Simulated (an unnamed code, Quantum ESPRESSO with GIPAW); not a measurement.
## Solid-state NMR of CsCdCl3 by GIPAW

Aim: the magnetic shielding tensor of every site in CsCdCl3 and the field gradients at its nuclei.

Program: Quantum ESPRESSO with GIPAW 8.0dev (patched build). Level of theory: DFT, LDA, plane-wave PAW (pslibrary 1.0.0 recipes), scalar-relativistic, GIPAW; a patched development version of the program. Results are calculated unless marked as measured.

The database entry behind the starting cell is an old determination (1928), so it need not match the best structure at ambient conditions.

## (1) Starting point

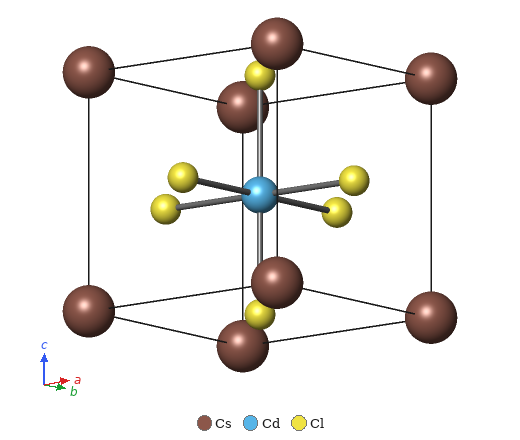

The cell as given, from a free direction (caesium brown, cadmium blue, chlorine yellow). Some periodic images of atoms are drawn too.

The cell is an entry of the Crystallography Open Database; it need not be the form that is stable at ambient conditions.

This structure had its atoms and cell relaxed beforehand (DFT, LDA, plane-wave PAW, default files (PAW set soft_2), scalar-relativistic, the unnamed code), starting from the database entry, since shieldings follow bond lengths closely.

## (2) Self-consistent run

First the ground state. The response equations take the occupied wavefunctions as exact, so conv_thr is set much tighter than for an energy. No empty states are asked for: the response is solved without them. The mesh has a spacing of 0.31 Å⁻¹ at most. The PAW files were made with ld1.x from the pslibrary 1.0.0 recipes, with GIPAW reconstruction switched on.

Contents of scf.in:

```
&control
  calculation = 'scf'
  prefix = 'x'
  outdir = './tmp/'
  pseudo_dir = './'
/
&system
  ibrav = 0
  nat = 5
  ntyp = 3
  ecutwfc = 55
  ecutrho = 640
  nbnd = 21
/
&electrons
  conv_thr = 1.0d-10
  mixing_beta = 0.7
  electron_maxstep = 100
/
ATOMIC_SPECIES
  Cs 132.905 Cs.lda-spn-kjpaw_psl.1.0.0-gipaw.UPF
  Cd 112.414 Cd.lda-n-kjpaw_psl.1.0.0-gipaw.UPF
  Cl 35.450 Cl.lda-n-kjpaw_psl.1.0.0-gipaw.UPF
CELL_PARAMETERS angstrom
  5.11214370 -0.00000000 -0.00000000
  -0.00000000 5.11214370 -0.00000000
  0.00000000 -0.00000000 5.11214370
ATOMIC_POSITIONS crystal
  Cs 0.00000000 0.00000000 -0.00000000
  Cd 0.50000000 0.50000000 0.50000000
  Cl 0.50000000 0.50000000 0.00000000
  Cl 0.50000000 0.00000000 0.50000000
  Cl 0.00000000 0.50000000 0.50000000
K_POINTS automatic
  4 4 4 0 0 0
```

On the command line:

```sh
> mpirun -np 2 pw.x -nk 2 -in scf.in > scf.out
```

The program printed:

```text
[...]
as large as its charge; the limit is 4.5
     Functions over the limit replaced by smooth ones with the moment of the charge, as mend_augmentation asks: 3
[...]
as large as its charge; the limit is 4.5
     Functions over the limit replaced by smooth ones with the moment of the charge, as mend_augmentation asks: 1
     This moves results (see INPUT_PW). Waves and levels in the save fit builds from 8.0dev_s219 on
     using ibrav=0 with symmetry is DISCOURAGED, use correct ibrav instead

     bravais-lattice index     =            0
     lattice parameter (alat)  =       9.6606  a.u.
     unit-cell volume          =     901.5831 (a.u.)^3
     number of atoms/cell      =            5
     number of atomic types    =            3
     number of electrons       =        42.00
     number of Kohn-Sham states=           21
     kinetic-energy cutoff     =      55.0000  Ry
     charge density cutoff     =     640.0000  Ry
     scf convergence threshold =      1.0E-10
     mixing beta               =       0.7000
     number of iterations used =            8  plain     mixing
     Exchange-correlation= SLA-PZ-NOGX-NOGC
                           (   1   1   0   0   0   0   0)
[...]
Cs                9.00   132.90500     Cs( 1.00)
     Cd               12.00   112.41400     Cd( 1.00)
     Cl                7.00    35.45000     Cl( 1.00)

     48 Sym. Ops., with inversion, found
[...]
number of k points=    10
[...]
Dense  grid:   246033 G-vectors     FFT dimensions: (  80,  80,  80)

     Smooth grid:    49557 G-vectors     FFT dimensions: (  45,  45,  45)

     Initial potential from superposition of free atoms

     starting charge      41.9636, renormalised to      42.0000
     Starting wfcs are   26 randomized atomic wfcs

     Self-consistent Calculation

     iteration #  1     ecut=    55.00 Ry     beta= 0.70
     Davidson diagonalization with overlap
     ethr =  1.00E-02,  avg # of iterations =  1.1

     Threshold (ethr) on eigenvalues was too large:
     Diagonalizing with lowered threshold

     Davidson diagonalization with overlap
     ethr =  3.13E-04,  avg # of iterations =  5.0

     total energy              =   -1005.56902396 Ry
     estimated scf accuracy    <       0.09971395 Ry

     iteration #  2     ecut=    55.00 Ry     beta= 0.70
     Davidson diagonalization with overlap
     ethr =  2.37E-04,  avg # of iterations =  4.1

     total energy              =   -1005.60934805 Ry
     estimated scf accuracy    <       0.01365521 Ry

     iteration #  3     ecut=    55.00 Ry     beta= 0.70
[...]
total energy              =   -1005.61338319 Ry
     estimated scf accuracy    <       0.00160792 Ry

[...]
total energy              =   -1005.61482487 Ry
[...]
iteration # 15     ecut=    55.00 Ry     beta= 0.70
     Davidson diagonalization with overlap
     ethr =  1.71E-12,  avg # of iterations =  5.5

     total energy              =   -1005.61482487 Ry
     estimated scf accuracy    <          1.1E-10 Ry

     iteration # 16     ecut=    55.00 Ry     beta= 0.70
     Davidson diagonalization with overlap
     ethr =  2.50E-13,  avg # of iterations =  4.6

     End of self-consistent calculation
     [one-electron energies left out]

!    total energy              =   -1005.61482487 Ry
     total all-electron energy =    -29502.812787 Ry
     estimated scf accuracy    <          5.9E-11 Ry

     The total energy is the sum of the following terms:
     one-electron contribution =     -58.08667923 Ry
     hartree contribution      =      56.32606962 Ry
     xc contribution           =     -76.25408051 Ry
     ewald contribution        =    -172.71241526 Ry
     one-center paw contrib.   =    -754.88771950 Ry

     convergence has been achieved in  16 iterations
[...]
JOB DONE.
```

It converged in 16 cycles to an estimated accuracy of 6e-11 Ry, on 10 irreducible k-points.

## (3) Shieldings

A uniform field breaks periodicity, so gipaw.x applies it as a wave of small q and takes the limit. It solves for the first-order states, builds the induced current and gets the field at each nucleus by Biot–Savart; the PAW spheres add what the smooth waves miss near the nuclei. pawproj makes the reconstruction use the PAW data sets' own projectors.

Contents of nmr.in:

```
&inputgipaw
  job = 'nmr'
  prefix = 'x'
  tmp_dir = './tmp/'
  restart_mode = 'from_scratch'
  verbosity = 'low'
  q_gipaw = 0.01
  spline_ps = .true.
  conv_threshold = 1.0d-14
  use_nmr_macroscopic_shape = .false.
  pawproj(1) = .true.
  pawproj(2) = .true.
  pawproj(3) = .true.
/
```

On the command line:

```sh
> mpirun -np 2 gipaw.x -in nmr.in > nmr.out
```

The program printed:

```text
[banner, memory and clock lines left out]
[a note of our patched build left out]

     Parallelizing q-star over 1 images

     IMPORTANT: XC functional enforced from input :
     Exchange-correlation= PZ
                           (   1   1   0   0   0   0   0)
     Any further DFT definition will be discarded
     Please, verify this is what you really want

     In Cs.lda-spn-kjpaw_psl.1.0.0-gipaw.UPF the largest augmentation function (projectors 1 and 5, L = 1) is 16.7 times
     as large as its charge; the limit is 4.5
     Functions over the limit replaced by smooth ones with the moment of the charge, as in the saved run: 3

     In Cd.lda-n-kjpaw_psl.1.0.0-gipaw.UPF the largest augmentation function (projectors 1 and 4, L = 1) is 15.0 times
     as large as its charge; the limit is 4.5
     Functions over the limit replaced by smooth ones with the moment of the charge, as in the saved run: 1
[...]
projs nearly linearly dependent: l=0  n1,n2= 2, 3  s=  0.99605075
[...]
alpha_pv=     38.1758 eV

     spline_ps is .false., expect some extrapolation errors

     q-space interpolation up to    66.00 Rydberg

     GIPAW job: nmr
     NMR macroscopic correction: no
[...]
Computing the magnetic susceptibility     isolve=0    ethr=  0.1000E-13
     Starting from scratch
     k-point #    1 of    10      pool #  1
[...]
End of magnetic susceptibility calculation

     f-sum rule (1st term):
           -43.9278          0.0000          0.0000
             0.0000        -43.9278          0.0000
             0.0000          0.0000        -43.9278

     f-sum rule (2nd term):
             0.0334          0.0000          0.0000
             0.0000          0.0334          0.0000
             0.0000          0.0000          0.0334

     f-sum rule (should be   -43.8795):
           -43.8944          0.0000          0.0000
             0.0000        -43.8944          0.0000
             0.0000          0.0000        -43.8944

[... susceptibilities left out ...]
     Contributions to the NMR chemical shifts: -------------------------------

     Macroscopic shape contribution in ppm:                    0.00
             0.0000          0.0000          0.0000
             0.0000          0.0000          0.0000
             0.0000          0.0000          0.0000

     Core contribution in ppm:

     Atom  1  Cs  pos: (  0.000000  0.000000 -0.000000)  core sigma:        5981.38
     Atom  2  Cd  pos: (  0.500000  0.500000  0.500000)  core sigma:        4797.39
     Atom  3  Cl  pos: (  0.500000  0.500000  0.000000)  core sigma:        1048.51
     Atom  4  Cl  pos: (  0.500000  0.000000  0.500000)  core sigma:        1048.51
     Atom  5  Cl  pos: (  0.000000  0.500000  0.500000)  core sigma:        1048.51

     Bare contribution in ppm:

     Atom  1  Cs  pos: (  0.000000  0.000000 -0.000000)  bare sigma:         104.09
[...]
Atom  2  Cd  pos: (  0.500000  0.500000  0.500000)  bare sigma:          63.94
[...]
Atom  3  Cl  pos: (  0.500000  0.500000  0.000000)  bare sigma:          59.78
[...]
Atom  4  Cl  pos: (  0.500000  0.000000  0.500000)  bare sigma:          59.78
[...]
Atom  5  Cl  pos: (  0.000000  0.500000  0.500000)  bare sigma:          59.78
[...]
Diamagnetic contribution in ppm:

     Atom  1  Cs  pos: (  0.000000  0.000000 -0.000000)  dia sigma:         -36.26
[...]
Atom  2  Cd  pos: (  0.500000  0.500000  0.500000)  dia sigma:          90.54
[...]
Atom  3  Cl  pos: (  0.500000  0.500000  0.000000)  dia sigma:          -7.71
[...]
Atom  4  Cl  pos: (  0.500000  0.000000  0.500000)  dia sigma:          -7.71
[...]
Atom  5  Cl  pos: (  0.000000  0.500000  0.500000)  dia sigma:          -7.71
[...]
Paramagnetic contribution in ppm:

     Atom  1  Cs  pos: (  0.000000  0.000000 -0.000000)  para sigma:       -2879.69
[...]
Atom  2  Cd  pos: (  0.500000  0.500000  0.500000)  para sigma:        1055.24
[...]
Atom  3  Cl  pos: (  0.500000  0.500000  0.000000)  para sigma:        -528.49
[...]
Atom  4  Cl  pos: (  0.500000  0.000000  0.500000)  para sigma:        -528.49
[...]
Atom  5  Cl  pos: (  0.000000  0.500000  0.500000)  para sigma:        -528.49
[...]
Paramagnetic US occ-occ contribution in ppm:

     Atom  1  Cs  pos: (  0.000000  0.000000 -0.000000)  para_oo sigma:          -1.33
[...]
Atom  2  Cd  pos: (  0.500000  0.500000  0.500000)  para_oo sigma:          -6.08
[...]
Atom  3  Cl  pos: (  0.500000  0.500000  0.000000)  para_oo sigma:          -4.01
[...]
Atom  4  Cl  pos: (  0.500000  0.000000  0.500000)  para_oo sigma:          -4.01
[...]
Atom  5  Cl  pos: (  0.000000  0.500000  0.500000)  para_oo sigma:          -4.01
[...]
Paramagnetic US L_R Q_R contribution in ppm:

     Atom  1  Cs  pos: (  0.000000  0.000000 -0.000000)  para_lq sigma:        2174.30
[...]
Atom  2  Cd  pos: (  0.500000  0.500000  0.500000)  para_lq sigma:       -2635.04
[...]
Atom  3  Cl  pos: (  0.500000  0.500000  0.000000)  para_lq sigma:         166.12
[...]
Atom  4  Cl  pos: (  0.500000  0.000000  0.500000)  para_lq sigma:         166.12
[...]
Atom  5  Cl  pos: (  0.000000  0.500000  0.500000)  para_lq sigma:         166.12
[...]
Total NMR chemical shifts in ppm: ---------------------------------------
     (adopting the Simpson convention for anisotropy and asymmetry)-----------

     Atom  1  Cs  pos: (  0.000000  0.000000 -0.000000)  Total sigma:        5342.50
          5342.4975          0.0000          0.0000
             0.0000       5342.4975          0.0000
            -0.0000          0.0000       5342.4975

     Cs      1    anisotropy:      0.00    eta:    0.0000
[...]
Atom  2  Cd  pos: (  0.500000  0.500000  0.500000)  Total sigma:        3365.98
          3365.9806         -0.0000         -0.0000
             0.0000       3365.9806          0.0000
            -0.0000          0.0000       3365.9806

     Cd      2    anisotropy:     -0.00    eta:    0.0000
[...]
Atom  3  Cl  pos: (  0.500000  0.500000  0.000000)  Total sigma:         734.20
           689.2378          0.0000          0.0000
            -0.0000        689.2378          0.0000
            -0.0000          0.0000        824.1211

     Cl      3    anisotropy:    134.88    eta:    0.0000
[...]
Atom  4  Cl  pos: (  0.500000  0.000000  0.500000)  Total sigma:         734.20
[... its tensor is left out ...]
     Atom  5  Cl  pos: (  0.000000  0.500000  0.500000)  Total sigma:         734.20
[... its tensor is left out ...]
```

The f-sum rule is met to 0.015 of 43.9 (0.03 %). Converged shieldings require that this miss be small, but a small miss does not prove them. This build smooths some augmentation functions of the files as it reads them, which, it says, moves results; by how much was not measured here.

From the symmetric part of each tensor, with principal values σ11 ≤ σ22 ≤ σ33: σ_iso is their mean, the span is σ33 − σ11 and the skew 3(σ_iso − σ22)/span. (gipaw.x prints an anisotropy in another convention.)

```
site  atom no.  atoms in cell  σ_iso (ppm)  span (ppm)  skew
  Cs         1              1         5342           0     -
  Cd         2              1         3366           0     -
  Cl         3              3        734.2       134.9  1.00
```

The macroscopic shape term is switched off. For a spherical sample the valence susceptibility of this run would add about 12 ppm to every site, a rough estimate, since the susceptibility converges slowly and lacks part of the PAW terms. Differences within the crystal don't depend on it, but shieldings of different compounds can't be compared to better than a few ppm without it.

Cs and Cd sit on cubic site symmetry, where the tensor must be isotropic. An axis of order three or more runs through Cl, so two principal values coincide and the skew is ±1. In this run the largest span is that of Cl (site symmetry 4/mmm), with principal values 689.2, 689.2 and 824.1 ppm.

## (4) Electric field gradients

35Cl has a quadrupole moment, which couples to the field gradient and broadens the lines. The gradient is a property of the ground-state density and needs no response; it is taken from a second code that counts the whole PAW charge. C_Q = eQV_zz/h, with Q = -0.08112 barn for 35Cl.

This step: DFT, LDA, plane-wave PAW, default files (PAW set soft_2), scalar-relativistic, field gradients (unnamed code), on the same atoms.

Contents of input.yaml:

```yaml
crystal:
  lattice:
    - [5.1121436993, 0.0, 0.0]
    - [0.0, 5.1121436993, 0.0]
    - [0.0, 0.0, 5.1121436993]
  atoms:
    - { symbol: Cs, position: [0.0, 0.0, 0.0] }
    - { symbol: Cd, position: [0.5, 0.5, 0.5] }
    - { symbol: Cl, position: [0.5, 0.5, 0.0] }
    - { symbol: Cl, position: [0.5, 0.0, 0.5] }
    - { symbol: Cl, position: [0.0, 0.5, 0.5] }
kpoints:
  mp_grid: { grid: [4, 4, 4] }
scf:
  occupations: { method: fixed }
hamiltonian:
  xc: lda
output:
  forces: false
  stress: false
  efg: { quadrupole_moments_barn: { Cs: -0.00343, Cl: -0.08112 } }
```

On the command line:

```sh
> dft run input.yaml --threads 2 --pin off --max-ram 4096MiB --backend cpu --events-out ev --progress --plain --runs-dir out
```

The program printed:

```text
[... set-up, SCF cycles and energies left out ...]
--- PAW observables at the nuclei: V_zz in 10²¹ V/m², potentials from the cell's mean, atoms counted from 1 ---
  atom   1  Cs V_zz =    +0.000000   η = 0.0000   by run symmetry: forbidden   C_q = -0.0000 MHz
  atom   2  Cd V_zz =    -0.000000   η = 0.0000   by run symmetry: forbidden
  atom   3  Cl V_zz =   +13.846991   η = 0.0000   by run symmetry: allowed   C_q = -27.1605 MHz
  atom   4  Cl V_zz =   +13.846991   η = 0.0000   by run symmetry: allowed   C_q = -27.1605 MHz
  atom   5  Cl V_zz =   +13.846991   η = 0.0000   by run symmetry: allowed   C_q = -27.1605 MHz
[the lines on potentials at the nuclei are left out]
```

The job ended after 3.7 s (2 threads; peak memory 0.45 GiB).

The same from gipaw.x, job efg, which warns that it leaves out the neighbours' augmentation charge. V_zz in 10²¹ V/m²:

```csv
site,unnamed code,gipaw.x,"η_Q, first","η_Q, second"
Cl,13.847,15.061,0.00,0.00
```

Gradients over 0.05 agree within 9 %.

The coupling of 35Cl on Cl (spin 3/2, C_Q -27.16 MHz) is strong: ν_Q = 3C_Q/[2I(2I−1)] reaches 35 % of the Zeeman splitting at 9.4 T. Second-order theory fails there; such lines are recorded static at high field, or by NQR.

## (5) Sites, surroundings and shifts

Spectra are read against a reference compound, and shifts rise as shieldings fall. A slope other than one corrects for the functional's tendency to overstate or understate differences of shielding.

Shifts follow from reference lines fitted to measured solids with this functional and these files. 35Cl: δ = (871.2 − σ) / 1.109, zero at aqueous Cl-, fitted to 4 measured values, from AlCl3, CuCl, KCl and NaCl, with a scatter of 3.1 ppm r.m.s., on σ without the shape term. Kinds of site that fitted badly were split off after the misses were seen, so the scatter is that of the points kept.

Covalently bonded atoms count as neighbours within 1.18 times the sum of their radii. Otherwise a cation's neighbours lie within 1.2 times its shortest bond (1.3 for large cations, each anion's radius taken off where they differ), and an anion's are the cations that count it.

```csv
site,atom no.,atoms in cell,surroundings,bonds (Å),δ_iso (ppm),C_Q (MHz),η_Q
Cs,1,1,CsCl12,3.615,-,0.00,0.00
Cd,2,1,CdCl6,2.556,-,-,-
Cl,3,3,bound to Cd2Cs4,2.56 to 3.61,123.5,-27.2,0.00
```

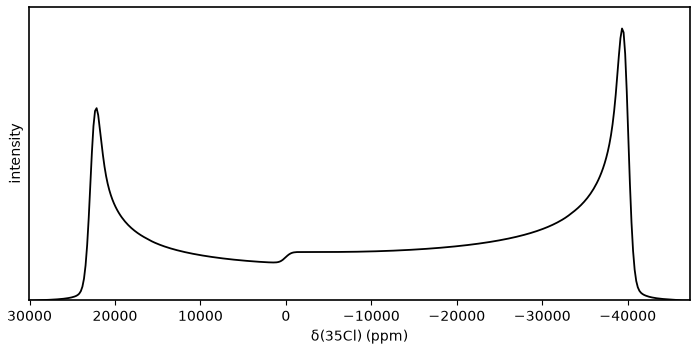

Simulated spectrum: 35Cl static powder, 9.4 T (39.3 MHz), central transition to second order, lines broadened by 1248 ppm; rigid lattice, with dipolar and J couplings and satellite transitions left out. Most prominent maxima (ppm: height): 22147: 0.71, -39336: 1.00.

## (6) Other settings and structures

Each row names what was changed: the structure as given shows what the relaxation did.

Changes of σ_iso (ppm) against the run above (LDA, cutoffs 55 and 640 Ry, mesh 4×4×4).

| run | f-sum miss | Cs | Cd | Cl |
| --- | --- | --- | --- | --- |
| structure as given | 0.017 | +59.6 | +101.7 | -5.1 |

## (7) Results

```yaml
35cl_shift: 123.5 ppm
35cl_size_of_c_q: 27.16 MHz
133cs_shielding_without_shape_term: 5342 ppm
113cd_shielding_without_shape_term: 3366 ppm
```

35Cl has one site (bound to Cd2Cs4), with isotropic shift 123.5 ppm and C_Q -27.16 MHz. A finer mesh and a higher cutoff were not carried through on these files. Spin-orbit coupling is missing, which matters for Cs. The scalar-relativistic files are used with non-relativistic response operators, which weighs most on the heavy atoms' own shieldings. This build of gipaw.x prints that it is not audited and that its numbers are no references by themselves. It also reports spline_ps as false although the input sets it; why was not traced. Without spin-orbit coupling, gradients at and beside the heavy atoms are unsure. pw.x warned of eigenvalues not converged in some cycles of 1 ground-state run, which then met the threshold. 2 further runs of this session failed or came with warnings and are not shown (2 cut off at the time limit).

[Banner, clock, file and message-heading lines were taken out of the pw.x and gipaw.x logs.]

[Logs are printed without paths, hosts, clocks, repeated set-up lines and the standing remarks that a program may print on its own settings, such as how far it seeks lower states.]

[Hosts, paths, dates, database ids (printed as entryN), source tags and the programs' standing remarks are cut or masked in the printed files.]

[Where no reference line passes its bar on scatter, no shift is given, so a measured shift of this compound may stand uncompared.]
